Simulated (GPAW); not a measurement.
# AgBr (Fm-3m): the Br K absorption edge, part 3 of 3

How does the Br K edge of AgBr (Fm-3m) move when the bonds are compressed or stretched?

GPAW 26.7.0; X-ray absorption from dipole matrix elements to empty bands, plane-wave PAW PBE.

So far. Step 4 (Spectrum with FCH, Br atom 2): The energy difference (zero at 13512 eV) isn't read as a photon energy: for so heavy an absorber the terms left out (the hole's spin, the functional's error) amount to tens of eV or more. Step 6 (Spectrum with FCH, Br atom 2): Against the first run the r.m.s. difference is 9 %. The highest intensity below 24 eV stays at 6.8 eV.

The database entry behind the starting cell differs from later determinations by our own check (about 0.6 % short of the room-temperature cell), so it need not match the best structure at ambient conditions.

## (8) Spectrum with FCH, Br atom 2

Shorter bonds are expected to push antibonding states and scattering resonances up, and longer ones down; the cell is scaled to test that.

Changed against the first core-hole run: volume scale from 1 to 1.03.

xas.py

```python
import numpy as np
from ase import Atoms
from ase.parallel import parprint, paropen
from gpaw import GPAW, PW, FermiDirac, Mixer, MixerDif, setup_paths
from gpaw.test import gen
setup_paths.insert(0, '.')
gen('Br', name='fch1s', xcname='PBE', corehole=(1, 0, 1), write_xml=True)
from gpaw.mpi import world
world.barrier()

atoms = Atoms('Ag4Br4',
    cell=[[0, -5.79713835, 0],
     [-5.79713835, 0, 0],
     [0, 0, -5.79713835]],
    scaled_positions=[[0, 0, 0],
     [0.5, 0, 0.5],
     [0, 0.5, 0.5],
     [0.5, 0.5, 0],
     [0.5, 0.5, 0.5],
     [0, 0.5, 0],
     [0.5, 0, 0],
     [0, 0, 0.5]],
    pbc=True)
atoms.calc = calc = GPAW(legacy_gpaw=True, mode=PW(430), xc='PBE', setups={4: 'fch1s'},
    kpts={'size': (3, 3, 3), 'gamma': True}, occupations=FermiDirac(0.02),
    charge=0, mixer=Mixer(0.1, 5, 50), maxiter=150,
    convergence={'density': 0.0001}, txt='scf.txt')
energy = atoms.get_potential_energy() + calc.get_reference_energy()
ef = calc.get_fermi_level()
out = dict(energy=energy, fermi=ef, forces=atoms.get_forces().tolist())
parprint(f'all-electron energy {energy:.4f} eV, Fermi level {ef:.4f} eV')
ev = np.array([[calc.get_eigenvalues(k, s) for k in range(len(calc.get_ibz_k_points()))] for s in range(calc.get_number_of_spins())])
out['homo'], out['lumo'], out['counts'] = ev[ev < ef].max(), ev[ev > ef].min(), sorted(set((ev < ef).sum((0, 2)).tolist()))
out['filled'] = (ev[:, 0] < ef).sum(1).tolist()

from ase.units import Ha
from gpaw.xas import dipole_matrix_elements
nb = int(calc.get_number_of_electrons() / 2) + 119
top, nb = nb, nb + 8 + nb // 12
nscf = calc.fixed_density(kpts={'size': (4, 4, 4), 'gamma': True}, nbands=nb,
    convergence={'bands': top, 'eigenstates': 1e-5}, maxiter=60, txt='nscf.txt')
cell = atoms.cell.array
ops = [cell.T @ U.T @ np.linalg.inv(cell.T) for U in nscf.wfs.kd.symmetry.op_scc]
filled = [48]  # bands filled in the ground state, by spin
E = np.arange(-6, 34, 0.1)
fwhm = np.interp(E, [4, 25], [2.52, 3.5])
Y, X, zero, highest = 0, 0, 1e9, 1e9
for spin in range(nscf.get_number_of_spins()):
    wfs = nscf.wfs
    A = dipole_matrix_elements(wfs.setups[4])
    eps = np.zeros((wfs.kd.nibzkpts, nb))
    d = np.zeros((3, A.shape[1], wfs.kd.nibzkpts, nb), complex)
    for kpt in wfs.kpt_u:
        if kpt.s == spin and 4 in kpt.P_ani:
            eps[kpt.k] = kpt.eps_n * Ha
            d[:, :, kpt.k] = (kpt.weight * wfs.nspins / 2) ** 0.5 * np.inner(A, kpt.P_ani[4])
    world.sum(eps)
    world.sum(d)
    T = np.einsum('amkn,bmkn->abkn', d, d.conj()).real
    T = sum(np.einsum('ai,ijkn,bj->abkn', R, T, R) for R in ops) / len(ops)
    empty = np.ones_like(eps, bool) & (np.arange(nb) >= filled[spin])
    zero, highest = min(zero, eps[empty].min()), min(highest, eps[:, top - 1].min())
    lines = [(eps, T, empty)] if spin == 0 else lines + [(eps, T, empty)]
for eps, T, empty in lines:
    f = np.einsum('aakn->akn', T).reshape(3, -1)
    x = eps.ravel() - zero
    w = np.interp(x, E, fwhm) / 2.35482
    g = np.exp(-0.5 * ((E[:, None] - x) / w) ** 2) / (w * (2 * np.pi) ** 0.5)
    Y = Y + (f * empty.ravel()) @ g.T
    X = X + (f * ~empty.ravel()) @ g.T
out.update(E=E.round(2).tolist(), xas=Y.tolist(), xes=X.tolist(), zero=zero, valid=highest - zero, nk=len(eps), nb=nb)
for i in range(0, len(E), 10):
    parprint(f'{E[i]:7.2f}', *(f'{v:10.3e}' for v in Y[:, i]))
import json
with paropen('out.json', 'w') as f:
    json.dump(out, f)
```

On the command line:

```sh
> OMP_NUM_THREADS=1 mpirun -n 2 gpaw python xas.py
```

Numbers of over 12 decimals in the logs are rounded to 6 here.

The program printed:

```text
Input parameters:
  convergence: {density: 0.0001}
  kpts: {gamma: True,
         size: (3, 3, 3)}
  maxiter: 150
  mixer: {backend: pulay,
          beta: 0.1,
          method: separate,
          nmaxold: 5,
          weight: 50}
  mode: {ecut: 430.0,
         name: pw}
  occupations: {fixmagmom: False,
                name: fermi-dirac,
                width: 0.02}
  setups: {4: fch1s}
  xc: PBE

Initialize ...

[...]
*p    :     0.280072
*d    :     0.000000
--------------------------------

Diagonalizing with gridspacing h=0.050

state   all-electron     PAW
-------------------------------
4s:      -1.228666    -1.229545
4p:      -0.719928    -0.720459
*d:                   -0.136711
*f:                   -0.017087
-------------------------------
all-electron energy -848512.9830 eV, Fermi level 4.0894 eV
[...]
32.00  6.428e-08  6.428e-08  6.428e-08
  33.00  6.664e-08  6.664e-08  6.664e-08
[key lines of the parts left out:]
Converged after 18 iterations.
Dipole moment: (0.000000, 0.000000, 0.000000) |e|*Ang
Free energy:    -34.928570
Fermi level: 4.08944
```

Run time: 1.7 min. Hardware: 2 MPI ranks of Arm Neoverse V1, shared host; peak memory 0.35 GiB; 3.3 min of CPU time.

```csv
E (eV),first run,this run
-2.0,0.00,0.00
-1.0,0.01,0.01
0.0,0.09,0.09
1.0,0.32,0.33
2.0,0.68,0.69
3.0,0.91,0.90
4.0,0.97,0.96
5.0,1.29,1.29
6.0,1.99,1.99
7.0,2.25,2.20
8.0,1.57,1.49
9.0,0.78,0.73
10.0,0.46,0.44
11.0,0.39,0.37
12.0,0.39,0.39
13.0,0.52,0.54
14.0,0.77,0.81
15.0,1.02,1.07
16.0,1.18,1.23
17.0,1.27,1.31
18.0,1.29,1.30
19.0,1.24,1.24
20.0,1.17,1.17
21.0,1.15,1.18
22.0,1.21,1.25
23.0,1.29,1.32
24.0,1.35,1.38
25.0,1.42,1.44
26.0,1.49,1.49
27.0,1.49,1.46
28.0,1.40,1.35
29.0,1.26,1.22
30.0,1.13,1.10
31.0,1.05,1.05
32.0,1.04,1.06
```

The scaled spectrum changes by 3 % r.m.s. The highest intensity below 24 eV stays at 6.8 eV.

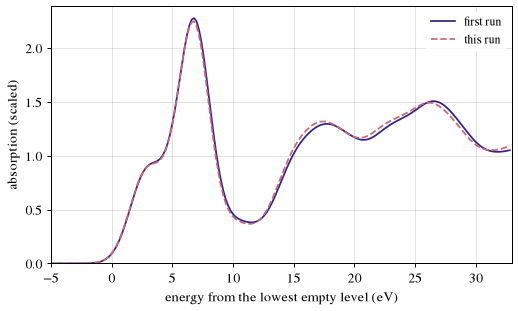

The effect of the change (volume scale from 1 to 1.03).

The photon energy of the zero moves by -0.10 eV.

## (9) Reference energy of the supercell

The cell changes for the next run, so it gets a reference energy of its own.

The cell differs from the one that the last finished run ended in (a 5.797 → 5.908 Å, b 5.797 → 5.908 Å, c 5.797 → 5.908 Å).

scf.py

```python
import numpy as np
from ase import Atoms
from ase.parallel import parprint, paropen
from gpaw import GPAW, PW, FermiDirac, Mixer, MixerDif, setup_paths
from gpaw.test import gen
setup_paths.insert(0, '.')
gen('Br', name='nch1s', xcname='PBE', corehole=(1, 0, 0), write_xml=True)
from gpaw.mpi import world
world.barrier()

atoms = Atoms('Ag4Br4',
    cell=[[0, -5.9075865, 0],
     [-5.9075865, 0, 0],
     [0, 0, -5.9075865]],
    scaled_positions=[[0, 0, 0],
     [0.5, 0, 0.5],
     [0, 0.5, 0.5],
     [0.5, 0.5, 0],
     [0.5, 0.5, 0.5],
     [0, 0.5, 0],
     [0.5, 0, 0],
     [0, 0, 0.5]],
    pbc=True)
atoms.calc = calc = GPAW(legacy_gpaw=True, mode=PW(430), xc='PBE', setups={4: 'nch1s'},
    kpts={'size': (3, 3, 3), 'gamma': True}, occupations=FermiDirac(0.02),
    charge=0, mixer=Mixer(0.1, 5, 50), maxiter=150,
    convergence={'density': 0.0001}, txt='scf.txt')
energy = atoms.get_potential_energy() + calc.get_reference_energy()
ef = calc.get_fermi_level()
out = dict(energy=energy, fermi=ef, forces=atoms.get_forces().tolist())
parprint(f'all-electron energy {energy:.4f} eV, Fermi level {ef:.4f} eV')
ev = np.array([[calc.get_eigenvalues(k, s) for k in range(len(calc.get_ibz_k_points()))] for s in range(calc.get_number_of_spins())])
out['homo'], out['lumo'], out['counts'] = ev[ev < ef].max(), ev[ev > ef].min(), sorted(set((ev < ef).sum((0, 2)).tolist()))
out['filled'] = (ev[:, 0] < ef).sum(1).tolist()
import json
with paropen('out.json', 'w') as f:
    json.dump(out, f)
```

On the command line:

```sh
> OMP_NUM_THREADS=1 mpirun -n 2 gpaw python scf.py
```

The program printed:

```text
Input parameters:
  convergence: {density: 0.0001}
  kpts: {gamma: True,
         size: (3, 3, 3)}
  maxiter: 150
  mixer: {backend: pulay,
          beta: 0.1,
          method: separate,
          nmaxold: 5,
          weight: 50}
  mode: {ecut: 430.0,
         name: pw}
  occupations: {fixmagmom: False,
                name: fermi-dirac,
                width: 0.02}
  setups: {4: nch1s}
  xc: PBE

Initialize ...

[...]
4s(2) :    -0.739423     1.281786
*s    :     0.260577
4p(5) :    -0.288869     1.012387
*p    :     0.711131
*d    :     0.000000
--------------------------------

Diagonalizing with gridspacing h=0.050

state   all-electron     PAW
-------------------------------
4s:      -0.739423    -0.739830
4p:      -0.288869    -0.289260
*d:                    0.042394
*f:                    0.074501
-------------------------------
all-electron energy -862020.6025 eV, Fermi level 3.3450 eV
[key lines of the parts left out:]
Converged after 11 iterations.
Dipole moment: (0.000000, 0.000000, 0.000000) |e|*Ang
Free energy:    -20.305329
Fermi level: 3.34499
```

The job ended after 16 s (2 MPI ranks; peak memory 0.24 GiB).

Reference energy: -862020.603 eV with the cores included.

## (10) Spectrum with FCH, Br atom 2

Shorter bonds are expected to push antibonding states and scattering resonances up, and longer ones down; the cell is scaled to test that.

Changed against the first core-hole run: volume scale from 1 to 1.09.

xas.py, as its differences from that of step 8:

```diff
@@ -11,5 +11,5 @@
 atoms = Atoms('Ag4Br4',
-    cell=[[0, -5.79713835, 0],
-     [-5.79713835, 0, 0],
-     [0, 0, -5.79713835]],
+    cell=[[0, -5.9075865, 0],
+     [-5.9075865, 0, 0],
+     [0, 0, -5.9075865]],
     scaled_positions=[[0, 0, 0],
@@ -37,5 +37,5 @@
 from gpaw.xas import dipole_matrix_elements
-nb = int(calc.get_number_of_electrons() / 2) + 119
+nb = int(calc.get_number_of_electrons() / 2) + 125
 top, nb = nb, nb + 8 + nb // 12
-nscf = calc.fixed_density(kpts={'size': (4, 4, 4), 'gamma': True}, nbands=nb,
+nscf = calc.fixed_density(kpts={'size': (3, 3, 3), 'gamma': True}, nbands=nb,
     convergence={'bands': top, 'eigenstates': 1e-5}, maxiter=60, txt='nscf.txt')
```

On the command line:

```sh
> OMP_NUM_THREADS=1 mpirun -n 2 gpaw python xas.py
```

The program printed:

```text
Input parameters:
  convergence: {density: 0.0001}
  kpts: {gamma: True,
         size: (3, 3, 3)}
  maxiter: 150
  mixer: {backend: pulay,
          beta: 0.1,
          method: separate,
          nmaxold: 5,
          weight: 50}
  mode: {ecut: 430.0,
         name: pw}
  occupations: {fixmagmom: False,
                name: fermi-dirac,
                width: 0.02}
  setups: {4: fch1s}
  xc: PBE

Initialize ...

[...]
*p    :     0.280072
*d    :     0.000000
--------------------------------

Diagonalizing with gridspacing h=0.050

state   all-electron     PAW
-------------------------------
4s:      -1.228666    -1.229545
4p:      -0.719928    -0.720459
*d:                   -0.136711
*f:                   -0.017087
-------------------------------
all-electron energy -848512.5244 eV, Fermi level 3.4575 eV
[...]
32.00  7.146e-08  7.146e-08  7.146e-08
  33.00  7.591e-08  7.591e-08  7.591e-08
[key lines of the parts left out:]
Converged after 15 iterations.
Dipole moment: (0.000000, 0.000000, 0.000000) |e|*Ang
Free energy:    -34.469995
Fermi level: 3.45750
```

Run time: 56 s. Hardware: 2 MPI ranks; peak memory 0.33 GiB; 1.9 min of CPU time.

| E (eV) | first run | this run |
| --- | --- | --- |
| -2.0 | 0.00 | 0.00 |
| -1.0 | 0.01 | 0.02 |
| 0.0 | 0.09 | 0.10 |
| 1.0 | 0.32 | 0.35 |
| 2.0 | 0.68 | 0.68 |
| 3.0 | 0.91 | 0.88 |
| 4.0 | 0.97 | 0.95 |
| 5.0 | 1.29 | 1.33 |
| 6.0 | 1.99 | 1.99 |
| 7.0 | 2.25 | 2.07 |
| 8.0 | 1.57 | 1.31 |
| 9.0 | 0.78 | 0.63 |
| 10.0 | 0.46 | 0.40 |
| 11.0 | 0.39 | 0.37 |
| 12.0 | 0.39 | 0.43 |
| 13.0 | 0.52 | 0.62 |
| 14.0 | 0.77 | 0.86 |
| 15.0 | 1.02 | 1.13 |
| 16.0 | 1.18 | 1.35 |
| 17.0 | 1.27 | 1.39 |
| 18.0 | 1.29 | 1.26 |
| 19.0 | 1.24 | 1.22 |
| 20.0 | 1.17 | 1.31 |
| 21.0 | 1.15 | 1.31 |
| 22.0 | 1.21 | 1.21 |
| 23.0 | 1.29 | 1.23 |
| 24.0 | 1.35 | 1.43 |
| 25.0 | 1.42 | 1.59 |
| 26.0 | 1.49 | 1.54 |
| 27.0 | 1.49 | 1.38 |
| 28.0 | 1.40 | 1.23 |
| 29.0 | 1.26 | 1.10 |
| 30.0 | 1.13 | 1.02 |
| 31.0 | 1.05 | 1.06 |
| 32.0 | 1.04 | 1.20 |

This run also has another mesh (3×3×3 against 4×4×4), so the 9 % r.m.s. difference can't be laid on the changed setting alone. The highest intensity below 24 eV goes from 6.8 eV (2.28) to 6.6 eV (2.16).

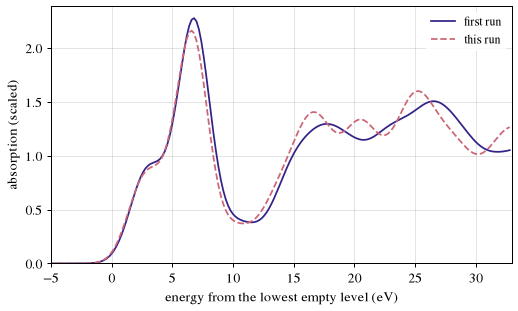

The effect of the change (volume scale from 1 to 1.09).

The photon energy of the zero moves by -0.27 eV.

## (11) The volumes side by side

| volume | nearest distance (Å) | shift of the zero (eV) | maximum 1 (eV above own zero) | maximum 2 (eV above own zero) | maximum 3 (eV above own zero) |
| --- | --- | --- | --- | --- | --- |
| 0.91 | 2.781 | +0.34 | 6.8 | 18.8 | 27.8 |
| 1 | 2.870 | +0.00 | 6.8 | 17.8 | 26.6 |
| 1.03 | 2.899 | -0.10 | 6.8 | 17.4 | 26.2 |
| 1.09 | 2.954 | -0.27 | 6.6 | 16.6 | 25.2 |

The curves, each shifted by its zero's change so that they share one photon-energy axis, counted from the zero at V × 1:

```csv
E (eV),V × 0.91,V × 1,V × 1.03,V × 1.09
-2.0,0.00,0.00,0.00,0.00
-1.0,0.01,0.01,0.02,0.03
0.0,0.05,0.09,0.11,0.15
1.0,0.20,0.32,0.36,0.44
2.0,0.53,0.68,0.72,0.76
3.0,0.85,0.91,0.91,0.89
4.0,0.97,0.97,0.97,1.01
5.0,1.14,1.29,1.35,1.51
6.0,1.73,1.99,2.04,2.11
7.0,2.32,2.25,2.16,1.91
8.0,2.06,1.57,1.40,1.08
9.0,1.21,0.78,0.68,0.53
10.0,0.63,0.46,0.43,0.38
11.0,0.47,0.39,0.37,0.38
12.0,0.44,0.39,0.40,0.47
13.0,0.45,0.52,0.56,0.68
14.0,0.58,0.77,0.84,0.93
15.0,0.81,1.02,1.09,1.20
16.0,1.00,1.18,1.24,1.39
17.0,1.11,1.27,1.31,1.37
18.0,1.19,1.29,1.30,1.23
19.0,1.22,1.24,1.23,1.24
20.0,1.20,1.17,1.17,1.33
21.0,1.14,1.15,1.18,1.29
22.0,1.09,1.21,1.26,1.19
23.0,1.12,1.29,1.33,1.27
24.0,1.21,1.35,1.38,1.49
25.0,1.28,1.42,1.45,1.60
26.0,1.36,1.49,1.49,1.50
27.0,1.48,1.49,1.45,1.33
28.0,1.56,1.40,1.34,1.20
29.0,1.51,1.26,1.20,1.07
30.0,1.35,1.13,1.09,1.02
31.0,1.18,1.05,1.05,1.10
32.0,1.05,1.04,1.06,1.23
```

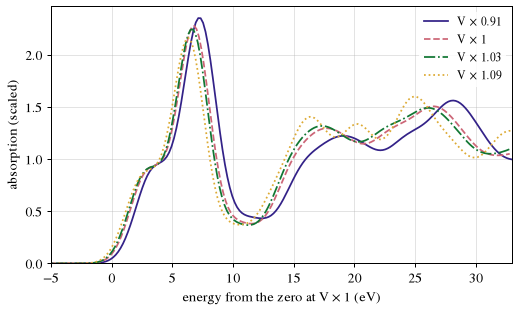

The edge at each volume, on one photon-energy scale.

## (12) Summary of results

| Quantity | Value |
| --- | --- |
| absorber and edge | Br K, atom 2 of the ground-state input (counted from 1) |
| surroundings | 6 Ag at 2.87 Å (octahedral, site symmetry m-3m) |
| highest intensity below 24 eV | 6.8 eV above the zero, height 2.28 |

From V × 0.91 to V × 1.09 the nearest distance grows by 0.172 Å and the zero moves by -0.62 eV. Above their own zero, the maxima move from 6.8 to 6.6 eV, from 18.8 to 16.6 eV and from 27.8 to 25.2 eV. The one highest in energy moves most, in the direction that the rule ΔE·R² ≈ constant for scattering resonances gives. The meshes differ between volumes, which adds to the changes. The Br K edge of atom 2, with 6 Ag at 2.87 Å (octahedral, site symmetry m-3m), has its highest intensity of the first 24 eV at 6.8 eV above the zero, 2.3 times the mean level of the first 20 eV (Gaussian full width 2.52 eV up to 4 eV, rising linearly to 3.5 eV at 25 eV). The script folds with a Gaussian, whereas the core hole's own line is a Lorentzian, so the onset is too steep and the first peak too high. The gap reads 0.65 to 1.02 eV on different meshes, so it is partly a figure of the sampling, and the zero with it. The holes are only 5.7 Å apart, so the shape is probably not converged with cell size; no larger cell was run here. Lifetime broadening is put in by hand, and intensities beyond about 20 eV depend on it and on the partial waves. The structure is a published determination, not relaxed.

[Banner, clock and machine lines of the logs are left out without a mark of their own.]

[Logs are printed without paths, hosts, clocks, repeated set-up lines and the standing remarks that a program may print on its own settings, such as how far it seeks lower states.]

[Hosts, paths, dates, database ids (printed as entryN), source tags and the programs' standing remarks are cut or masked in the printed files.]

[Lists of maxima count a maximum above −3 eV only where it reaches 4 % of the highest in the window and stands out from its surroundings by 2 % of it (1.5 % where it reaches 55 %); shoulders and weaker maxima are passed over, and of the rest the first, up to two pre-edge ones and the few strongest are named.]
